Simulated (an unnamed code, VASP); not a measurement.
## CdS (Hawleyite) in two plane-wave programs

Aim: how closely do two programs agree when they are given the same cell, functional and k mesh?

Program: the unnamed code. Level of theory: plane waves, with VASP 6.6.1 beside it; single point at PBEsol, single point at LDA and single point at r2SCAN. Results are calculated unless marked as measured.

## Step 1: Set-up

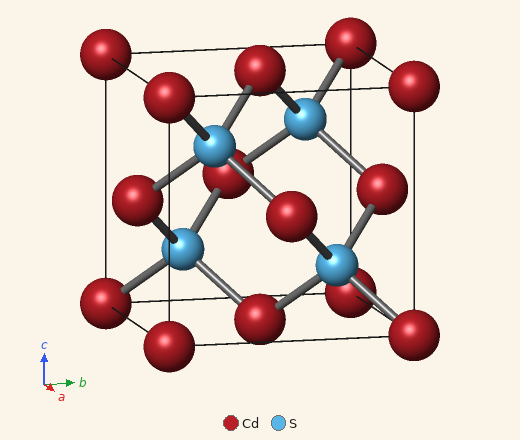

The starting structure, seen slightly off an axis (cadmium red, sulfur blue). This picture shows the conventional cell, with its axes. Bonds to atoms that aren't drawn are left out. Some periodic images of atoms are drawn too.

## Step 2: unnamed code: single point, PBEsol

The unnamed code runs on its default PAW (the set named soft_2) files.

With cell and atoms fixed, the geometry can't cause a difference; cores, projectors, grids and the points listed under the comparison can.

Input file input.yaml:

```yaml
crystal:
  lattice:
    - [0.0, 2.9165, 2.9165]
    - [2.9165, 0.0, 2.9165]
    - [2.9165, 2.9165, 0.0]
  atoms:
    - { symbol: Cd, position: [0.0, 0.0, 0.0] }
    - { symbol: S, position: [0.75, 0.75, 0.75] }
hamiltonian:
  xc: pbesol
  pseudopotentials: { kind: paw }
kpoints:
  mp_grid: { grid: [6, 6, 6] }
scf:
  occupations: { method: gaussian, width: 0.05 }
  n_extra_bands: 4
output:
  forces: true
  stress: true
  eigenvalues: true
```

Started as:

```console
dft run input.yaml --threads 2 --pin off --max-ram 4608MiB --backend cpu --events-out ev --progress --plain --runs-dir out
```

Numbers of over 12 decimals in the logs are rounded to 6 here.

Log:

```text
scf.n_extra_bands = 4 over 13 filled bands (N_el = 26.0): the run solves 17 bands
Engine: dft, aarch64-unknown-linux-gnu
Pseudopotentials: kind: paw
Pseudopotential: Cd, paw, valence charge 20, recommended cutoff 420 eV (normal), Cd.paw
Pseudopotential: S, paw, valence charge 6, recommended cutoff 420 eV (normal), S.paw
Functional definition: PBEsol
  exchange = pbesol_x
  correlation = pbesol_c
Crystal: 2 atoms, lattice volume = 49.615 Å³
Basis set: ecut = 420 eV, 941 PW (Γ), exchange–correlation on 60×60×60 points (8 copies of the dense FFT grid, shifted against one another)
Bands: 17, of which v1, the nominal top of the filled ones, is band 13 counted from 1 (12 counted from 0)
Symmetry: 24 space group operations
Space group: F-43m (ITA 216), of the structure as read, at distance tolerance 3.7e-5 Å
k-points: 16 of 216 (time reversal used)
Non-local potential: Cd, projectors of the file, l = 0: 3, l = 1: 2, l = 2: 2, l = 3: 1
Non-local potential: S, projectors of the file, l = 0: 2, l = 1: 2, l = 2: 2
PAW form: soft (Blöchl's): semilocal exchange-correlation on the pseudo side does not see the compensation charge
PAW frozen core: Cd, regenerated for the run's functional, and the local potential with it (the file was generated under x = pbe(κ = 0.804, μ = 0.219515), c = pbe(β = 0.066725))
PAW frozen core: S, regenerated for the run's functional, and the local potential with it (the file was generated under x = pbe(κ = 0.804, μ = 0.219515), c = pbe(β = 0.066725))
PAW one-centre angular grid: Cd, 590 points (default); XC on 64 Gauss nodes
PAW one-centre angular grid: S, 110 points (default); XC on 64 Gauss nodes
Initial density: superposition of atomic densities (neutral atoms: chi_scale 0, normalization atom), corrected by the library's trained network
Initial wavefunctions: pseudopotential atomic-orbital guess
Functional: x = pbesol(κ = 0.804, μ = 0.123457), c = pbesol(β = 0.046)
SCF iter   1: F=—  HF=-9070.225490 eV  |F-HF|=—  |Δ(HF+E_count)|=         —  Δρ=5.20e-3  dr2=1.80e-2  ethr=1.77e-3  ⟨swp⟩=5.4  Hψ=1303  notcnv=0
preconditioner: auto → none  [insulator: Δε(μ)=0.934 eV  Ē_g=12.226 eV  σ=0.050 eV  W_gap=1.00  n_scr=14 (ndim 8)  ℏωp=22.4 eV  f_vac=0.128  D(μ)=0.00/eV (n_scr^D=0)  ε∞_Penn≈4.3]
SCF iter   2: F=—  HF=-9070.220328 eV  |F-HF|=—  |Δ(HF+E_count)|=   5.16e-3  Δρ=1.06e-3  dr2=3.05e-4  ethr=6.91e-5  ⟨swp⟩=2.6  Hψ=608  notcnv=0
SCF iter   3: F=—  HF=-9070.220309 eV  |F-HF|=—  |Δ(HF+E_count)|=   1.84e-5  Δρ=4.83e-4  dr2=5.84e-5  ethr=1.17e-6  ⟨swp⟩=2.0  Hψ=410  notcnv=0
SCF iter   4: F=—  HF=-9070.220337 eV  |F-HF|=—  |Δ(HF+E_count)|=   2.72e-5  Δρ=2.28e-4  dr2=2.26e-5  ethr=2.25e-7  ⟨swp⟩=2.1  Hψ=403  notcnv=0
SCF iter   5: F=—  HF=-9070.220332 eV  |F-HF|=—  |Δ(HF+E_count)|=   4.42e-6  Δρ=2.02e-5  dr2=1.48e-7  ethr=8.70e-8  ⟨swp⟩=2.1  Hψ=417  notcnv=0
SCF iter   6: F=-9070.220332 eV  HF=-9070.220332 eV  |F-HF|=9.71e-9  |Δ(HF+E_count)|=   1.00e-7  Δρ=5.04e-6  dr2=8.09e-9  ethr=3.85e-10  ⟨swp⟩=5.0  Hψ=1202  notcnv=0
SCF 1 converged in 6 iterations: F = -9070.220332 eV  dr2 = 8.09e-9
  greatest PAW one-centre occupation: 1.000 electrons in one spin orbital (limit 2), on the Cd atom at site 0 (counted from 0), in its partial waves of l = 0
SCF converged after 6 iterations
Free energy (F): -9070.220332 eV
Harris-Foulkes:  -9070.220332 eV  (|F-HF|=9.71e-9)
Internal energy: -9070.220332 eV  (E = F + TS)
E sigma→0 (E₀):  -9070.220332 eV
Fermi energy:    7.308809 eV
--- Per-component energies (eV) ---
  E_band       = -508.960219
  E_kinetic    = 611.244495
  E_local      = -4012.844296  (includes V_loc(G=0)·N_el)
  E_nonlocal   = 65.415741
  E_hartree    = 1839.982940
  E_xc         = -271.215553
  E_vxc        = -307.929357  (∫ρ·V_xc dr)
  E_paw        = -4598.226283  (= ΣΔE_a)
  E_vpaw       = -544.818125  (= ΣTr[D̂ρ^β])
  E_aug_tail   = 0.000014  (compensation charges beyond the density's cutoff)
  E_ewald      = -2704.981299
  E_core_change = 0.403909  (= ΣΔE_core)
  E_smearing   = -0.000000  (= −TS)
  E_closure    = -0.000000  (closes the sum)
  Σ components = -9070.220332   (vs F -9070.220332, Δ=0.00e0)
--- Forces (eV/Å), atoms counted from 1 ---
  atom   1  Cd    -0.00000000     0.00000000    -0.00000000
  atom   2  S      0.00000000    -0.00000000     0.00000000
  max |Σ_I F_I| component: 1.20e-16 eV/Å
--- Stress (GPa, compression-positive) ---
       -0.262653       0.000000      -0.000000
       -0.000000      -0.262653       0.000000
        0.000000       0.000000      -0.262653
  P = ⅓ Tr σ = -0.2627 GPa (-2.627 kbar)
--- Band table (eV; the first three rows and the last of 16) ---
  k-point 0: bands = [... 9 lower, -0.4320, 6.8066, 6.8066, 6.8066, 7.8083, 13.2249, 13.2249, 13.2249]
  k-point 1: bands = [... 9 lower, -0.4329, 5.2578, 6.5980, 6.5980, 9.0007, 12.8679, 13.5437, 13.5437]
  k-point 2: bands = [... 9 lower, -0.4154, 3.3475, 6.2194, 6.2194, 9.6587, 13.3811, 13.7715, 13.7715]
  k-point 15: bands = [... 9 lower, 0.1589, 2.8337, 4.5883, 4.6579, 11.3866, 11.8289, 14.8544, 15.0157]
```

Run time: 1.4 s. Hardware: 2 threads of Arm Neoverse N1, shared host; peak memory 0.29 GiB.

The column dr2 measures how far the density is from self-consistency, as an energy; F and HF (Harris–Foulkes) agree once it is small.

The run ends at a pressure of -0.26 GPa.

## Step 3: VASP: single point, PBEsol

The same cell, functional, mesh and smearing now go to VASP, with its own data sets and cutoff.

Lines of VASP's logs that name or quote its potential files are left out.

Input file INCAR:

```
SYSTEM = CdS
PREC = Accurate
ENCUT = 400
EDIFF = 1E-05
NELM = 100
ISMEAR = 0
SIGMA = 0.05
LREAL = .FALSE.
ALGO = Normal
GGA = PS
NBANDS = 15
LORBIT = 11
LWAVE = .FALSE.
LCHARG = .FALSE.
KPAR = 4
```

Input file POSCAR:

```
CdS
1.0
    0.0000000000      2.9165000000      2.9165000000
    2.9165000000      0.0000000000      2.9165000000
    2.9165000000      2.9165000000      0.0000000000
Cd S
1 1
Direct
    0.0000000000      0.0000000000      0.0000000000
    0.7500000000      0.7500000000      0.7500000000
```

Input file KPOINTS:

```
Automatic mesh
0
Gamma
6 6 6
0 0 0
```

The projector-augmented-wave data sets are Cd and S (PBE family, release 64).

Started as:

```console
mpirun -np 4 vasp_std
```

Log:

```text
[banner, memory and clock lines left out]
running    4 mpi-ranks, on    1 nodes
 distrk:  each k-point on    1 cores,    4 groups
 distr:  one band on    1 cores,    1 groups

 POSCAR found type information on POSCAR CdS
 POSCAR found :  2 types and       2 ions
|                                                                             |
|               ----> ADVICE to this user running VASP <----                  |
|                                                                             |
|     You enforced a specific xc type in the INCAR file but a different       |
|     [... a line on the potential file left out ...]
|     I HOPE YOU KNOW WHAT YOU ARE DOING!                                     |
|                                                                             |

 LDA part: xc-table for (Slater+PW92), standard interpolation
 POSCAR, INCAR and KPOINTS ok, starting setup
 FFT: planning ... GRIDC
 FFT: planning ... GRID_SOFT
 FFT: planning ... GRID
 WAVECAR not read
 entering main loop
       N       E                     dE             d eps       ncg     rms          rms(c)
DAV:   1     0.897954038461E+02    0.89795E+02   -0.78017E+03   504   0.879E+02
DAV:   2    -0.373581077115E+01   -0.93531E+02   -0.88857E+02   571   0.242E+02
DAV:   3    -0.729067670811E+01   -0.35549E+01   -0.35477E+01   592   0.489E+01
DAV:   4    -0.731117907068E+01   -0.20502E-01   -0.20500E-01   641   0.367E+00
DAV:   5    -0.731143513951E+01   -0.25607E-03   -0.25607E-03   571   0.383E-01    0.781E+00
DAV:   6    -0.683208375711E+01    0.47935E+00   -0.84003E-01   719   0.129E+01    0.626E+00
DAV:   7    -0.681190920288E+01    0.20175E-01   -0.17333E-01   564   0.309E+00    0.301E+00
DAV:   8    -0.680948218194E+01    0.24270E-02   -0.18105E-02   571   0.180E+00    0.252E-01
DAV:   9    -0.680919262647E+01    0.28956E-03   -0.23727E-03   564   0.768E-01    0.514E-02
DAV:  10    -0.680923124875E+01   -0.38622E-04   -0.23563E-04   599   0.190E-01    0.594E-02
DAV:  11    -0.680926882199E+01   -0.37573E-04   -0.56198E-05   550   0.733E-02    0.179E-02
DAV:  12    -0.680926775672E+01    0.10653E-05   -0.20072E-05   530   0.553E-02
   1 F= -.68092678E+01 E0= -.68092678E+01  d E =-.407146E-11
```

Parts of OUTCAR (step 3):

```text
ion  position               nearest neighbor table
   1  0.000  0.000  0.000-   2 2.53   2 2.53   2 2.53   2 2.53
   2  0.750  0.750  0.750-   1 2.53   1 2.53   1 2.53   1 2.53

  LATTYP: Found a face centered cubic cell.
 ALAT       =     5.8330000000

 Subroutine GETGRP returns: Found 24 space group operations
 (whereof 24 operations were pure point group operations)

The static configuration has the point symmetry T_d .

 Found     16 irreducible k-points:

   k-points           NKPTS =     16   k-points in BZ     NKDIM =     16   number of bands    NBANDS=     15

   dimension x,y,z NGX =    28 NGY =   28 NGZ =   28
   dimension x,y,z NGXF=    56 NGYF=   56 NGZF=   56

   ENCUT  =  400.0 eV  29.40 Ry    5.42 a.u.   6.73  6.73  6.73*2*pi/ulx,y,z

   NELECT =      18.0000    total number of electrons

 k-points in reciprocal lattice and weights: Automatic mesh
   0.00000000  0.00000000  0.00000000       0.005
   0.16666667  0.00000000  0.00000000       0.037
   0.33333333  0.00000000  0.00000000       0.037
   0.50000000  0.00000000  0.00000000       0.019
   0.16666667  0.16666667  0.00000000       0.028
   0.33333333  0.16666667  0.00000000       0.111
   0.50000000  0.16666667  0.00000000       0.111
  -0.33333333  0.16666667  0.00000000       0.111
  -0.16666667  0.16666667  0.00000000       0.056
[...]
-0.33333333  0.33333333  0.16666667       0.111
  -0.33333333  0.50000000  0.16666667       0.056

 average (electrostatic) potential at core
       1 -39.1773       2 -89.2987

 E-fermi :   1.4303

 k-point     1 :       0.0000    0.0000    0.0000
  band No.  band energies     occupation
    ...
      5      -6.0266      2.00000
      6      -6.0266      2.00000
      7       1.2160      2.00000
      8       1.2160      2.00000
      9       1.2160      2.00000
     10       2.2200      0.00000
     11       7.6571      0.00000
     12       7.6571      0.00000
     13       7.6571      0.00000
     14      12.4190      0.00000
    ...

 k-point     2 :       0.1667    0.0000    0.0000
  band No.  band energies     occupation
    ...
      5      -6.0281      2.00000
      6      -6.0281      2.00000
      7      -0.3390      2.00000
      8       1.0065      2.00000
      9       1.0065      2.00000
     10       3.4157      0.00000
     11       7.3038      0.00000
     12       7.9784      0.00000
     13       7.9784      0.00000
     14      11.8288      0.00000
    ...

 k-point     3 :       0.3333    0.0000    0.0000
  band No.  band energies     occupation
    ...
      5      -6.0102      2.00000
      6      -6.0102      2.00000
      7      -2.2529      2.00000
      8       0.6270      2.00000
      9       0.6270      2.00000
     10       4.0700      0.00000
     11       7.8223      0.00000
     12       8.2043      0.00000
     13       8.2043      0.00000
     14      12.0138      0.00000
    ...

  Total       -0.0774279     -0.0774279     -0.0774279      0.0000000      0.0000000     -0.0000000
  in kB       -2.5002987     -2.5002987     -2.5002987      0.0000000      0.0000000     -0.0000000
  external PRESSURE =      -2.5002987 kB  Pullay stress =       0.0000000 kB

  energy-cutoff  :      400.00
  volume of cell :       49.62
      direct lattice vectors                 reciprocal lattice vectors
     0.000000000  2.916500000  2.916500000    -0.171438368  0.171438368  0.171438368
     2.916500000  0.000000000  2.916500000     0.171438368 -0.171438368  0.171438368
     2.916500000  2.916500000  0.000000000     0.171438368  0.171438368 -0.171438368

 POSITION                                       TOTAL-FORCE (eV/Angst)
 -----------------------------------------------------------------------------------
      0.00000      0.00000      0.00000         0.000000      0.000000      0.000000
      4.37475      4.37475      4.37475        -0.000000     -0.000000     -0.000000
 -----------------------------------------------------------------------------------
    total drift:                                0.000001      0.000001      0.000001

  FREE ENERGIE OF THE ION-ELECTRON SYSTEM (eV)
  ---------------------------------------------------
  free  energy   TOTEN  =        -6.8092677567 eV

  energy  without entropy=       -6.8092677567  energy(sigma->0) =       -6.80926776

 total charge
# of ion       s       p       d       tot
------------------------------------------
    1        0.431   0.332   9.556  10.320
    2        1.318   2.374   0.000   3.692
--------------------------------------------------
tot          1.749   2.706   9.556  14.011

[... 3 further parts left out ...]
```

The run ends at a pressure of -0.25 GPa.

## Step 4: Differences

Known differences besides the PAW data sets themselves: the data sets hold 26 valence electrons in the unnamed code (default PAW (the set named soft_2) files) and 18 in VASP; the cutoff is 420 eV in the unnamed code and 400 eV in VASP; the unnamed code makes its cores anew for this functional, VASP keeps those of its PBE data sets; VASP leaves aspherical gradient terms in its spheres out (LASPH is not set), the unnamed code keeps them. Total energies have different zeros and are not compared.

Both answers:

```tsv
quantity	unnamed code	VASP	difference
pressure (GPa)	-0.26	-0.25	-0.01
gap on the k mesh (eV)	1.002	1.004	-0.002
```

The unnamed code's pressure holds a Pulay correction of 0.02 GPa; VASP's holds none.

## Step 5: VASP: single point, LDA

With cell and atoms fixed, the geometry can't cause a difference; cores, projectors, grids and the points listed under the comparison can. The cell compared in this pair holds 48.80 Å³, against 49.62 Å³ for the pair before.

The input asks for a relaxation, which ended at its first step since no free force or stress exceeded the threshold; so it serves as a single point.

Input file INCAR:

```
SYSTEM = CdS
PREC = Accurate
ENCUT = 500
EDIFF = 1E-06
NELM = 100
ISMEAR = 0
SIGMA = 0.03
LREAL = .FALSE.
ALGO = Normal
GGA = CA
NBANDS = 15
LORBIT = 11
LWAVE = .FALSE.
LCHARG = .FALSE.
KPAR = 4
IBRION = 2
NSW = 30
ISIF = 4
EDIFFG = -0.01
```

Input file POSCAR:

```
CdS
1.0
    0.0000000000      2.9004510631      2.9004510631
    2.9004510631      0.0000000000      2.9004510631
    2.9004510631      2.9004510631      0.0000000000
Cd S
1 1
Direct
    0.0000000000      0.0000000000      0.0000000000
    0.7500000000      0.7500000000      0.7500000000
```

KPOINTS is that of step 3.

The projector-augmented-wave data sets are Cd and S (LDA family, release 64).

Started as:

```console
mpirun -np 4 vasp_std
```

Log:

```text
[banner, memory and clock lines left out]
running    4 mpi-ranks, on    1 nodes
[...]
LDA part: xc-table for (Slater(with rela. corr.)+CA(PZ))
 , standard interpolation
 POSCAR, INCAR and KPOINTS ok, starting setup
[...]
entering main loop
       N       E                     dE             d eps       ncg     rms          rms(c)
DAV:   1     0.101056395777E+03    0.10106E+03   -0.89340E+03   512   0.107E+03
DAV:   2    -0.379110701666E+01   -0.10485E+03   -0.99345E+02   578   0.260E+02
DAV:   3    -0.789099599445E+01   -0.40999E+01   -0.40911E+01   613   0.533E+01
DAV:   4    -0.791837571597E+01   -0.27380E-01   -0.27377E-01   564   0.427E+00
[...]
DAV:  11    -0.740232901163E+01   -0.11486E-04   -0.40906E-05   571   0.656E-02    0.149E-02
DAV:  12    -0.740232379363E+01    0.52180E-05   -0.19285E-05   732   0.601E-02    0.623E-03
DAV:  13    -0.740232390600E+01   -0.11237E-06   -0.13129E-06   459   0.904E-03
   1 F= -.74023239E+01 E0= -.74023239E+01  d E =-.740232E+01
[...]
reached required accuracy - stopping structural energy minimisation
```

Parts of OUTCAR (step 5):

```text
  Total       -0.2981407     -0.2981407     -0.2981407      0.0000000     -0.0000000      0.0000000
  in kB       -9.7882551     -9.7882551     -9.7882551      0.0000000     -0.0000000      0.0000000
  external PRESSURE =      -9.7882551 kB  Pullay stress =       0.0000000 kB

 POSITION                                       TOTAL-FORCE (eV/Angst)
 -----------------------------------------------------------------------------------
      0.00000      0.00000      0.00000        -0.000000     -0.000000     -0.000000
      4.35068      4.35068      4.35068         0.000000      0.000000      0.000000
 -----------------------------------------------------------------------------------
    total drift:                                0.000000      0.000000      0.000000

  FREE ENERGIE OF THE ION-ELECTRON SYSTEM (eV)
  ---------------------------------------------------
  free  energy   TOTEN  =        -7.4023239060 eV

  energy  without entropy=       -7.4023239060  energy(sigma->0) =       -7.40232391

 reached required accuracy - stopping structural energy minimisation

[... 1 part as in an earlier step ...]

[... 2 further parts left out ...]
[key lines of the parts left out:]
E-fermi :   1.4688
```

## Step 6: unnamed code: single point, LDA

The same cell, functional (in two slightly different forms), mesh and smearing now go to the unnamed code, which takes its cutoff from its data sets.

The cell is a member of a volume series, scaled by 1.015 from a relaxed one, so a pressure remains.

input.yaml, the sections that differ from step 2:

```yaml
crystal:
  lattice:
    - [0.0, 2.90045106, 2.90045106]
    - [2.90045106, 0.0, 2.90045106]
    - [2.90045106, 2.90045106, 0.0]
  atoms:
    - { symbol: Cd, position: [0.0, 0.0, 0.0] }
    - { symbol: S, position: [0.75, 0.75, 0.75] }
hamiltonian:
  xc: lda
  pseudopotentials: { kind: paw }
scf:
  occupations: { method: gaussian, width: 0.03 }
  n_extra_bands: 4
# kpoints, output: as in step 2
```

Started as:

```console
dft run input.yaml --threads 2 --pin off --max-ram 4608MiB --backend cpu --events-out ev --progress --plain --runs-dir out
```

Log:

```text
[...]
Crystal: 2 atoms, lattice volume = 48.801 Å³
Basis set: ecut = 420 eV, 941 PW (Γ)
Bands: 17, of which v1, the nominal top of the filled ones, is band 13 counted from 1 (12 counted from 0)
Symmetry: 24 space group operations
[...]
k-points: 16 of 216 (time reversal used)
[...]
--- Band table (eV; the first three rows and the last of 16) ---
  k-point 0: bands = [... 9 lower, -0.4493, 6.8687, 6.8687, 6.8687, 7.7657, 13.1991, 13.1991, 13.1991]
  k-point 1: bands = [... 9 lower, -0.4504, 5.2648, 6.6515, 6.6515, 8.9860, 12.8447, 13.5253, 13.5253]
  k-point 2: bands = [... 9 lower, -0.4322, 3.3062, 6.2584, 6.2584, 9.6255, 13.3814, 13.7637, 13.7637]
  k-point 15: bands = [... 9 lower, 0.1701, 2.7663, 4.5615, 4.6458, 11.3666, 11.8398, 14.8633, 15.0119]
[key lines of the parts left out:]
SCF converged after 6 iterations
Free energy (F): -8988.636593 eV
Fermi energy:    7.317743 eV
P = ⅓ Tr σ = -1.4759 GPa (-14.759 kbar)
```

Wall time 1.4 s (2 threads); peak memory 0.28 GiB; 2.3 s of CPU time.

The run ends at a pressure of -1.48 GPa.

(Continued in part 2 of 2.)

[Lines on the potential files, build, host, timing and source positions are cut from VASP's logs without a mark.]

[Logs are printed without paths, hosts, clocks, repeated set-up lines and the standing remarks that a program may print on its own settings, such as how far it seeks lower states.]

[Hosts, paths, dates, database ids (printed as entryN), source tags and the programs' standing remarks are cut or masked in the printed files.]
